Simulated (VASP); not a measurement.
# Density of states of BaTiO₃

BaTiO₃, tetragonal, space group P4mm (No. 99); a = 3.968 Å and c = 4.068 Å. Computed with PBEsol in VASP (8 × 8 × 8 k-points). The cell was relaxed with PBEsol. Zero is the top of the valence band.

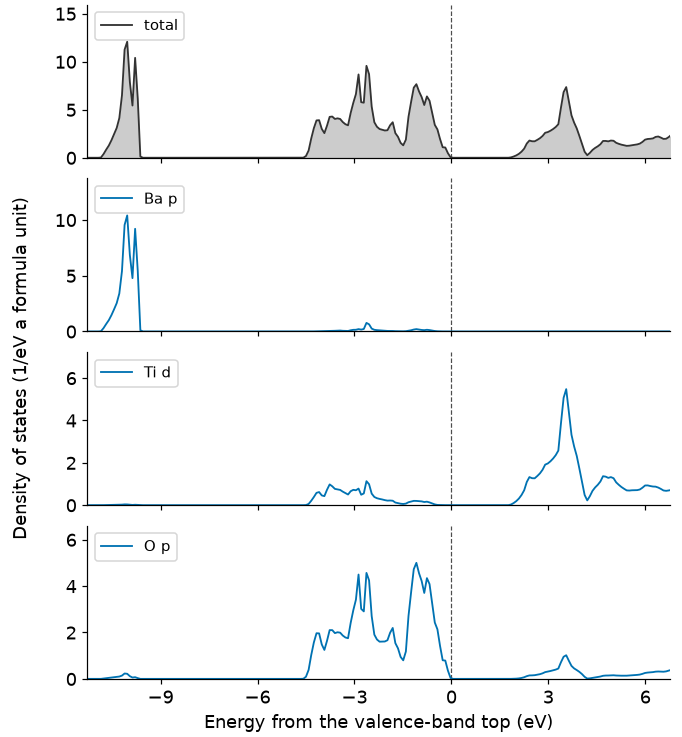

## Exercises

1. How wide is the gap?
2. Which orbitals make up the uppermost eV of the valence band?
3. What makes up the first eV above the gap?

## Answers

1. 1.76 eV.
2. Mostly O p (about 70 %).
3. Mostly Ti d (about 75 %).

Gaps from PBEsol tend to fall short of measured ones. The curves by orbital and the shares of the total count only what lies inside spheres round the atoms; the rest lies between them. BaTiO₃ is reported in other crystal structures too.

The run (VASP, SCF and DOS, PBEsol, BaTiO3, 5 atoms, k-mesh 8×8×8, cutoff 520 eV) took 36 s on 4 MPI ranks of Intel Xeon Platinum 8259CL at 2.50GHz (Skylake/Cascade Lake), shared host.
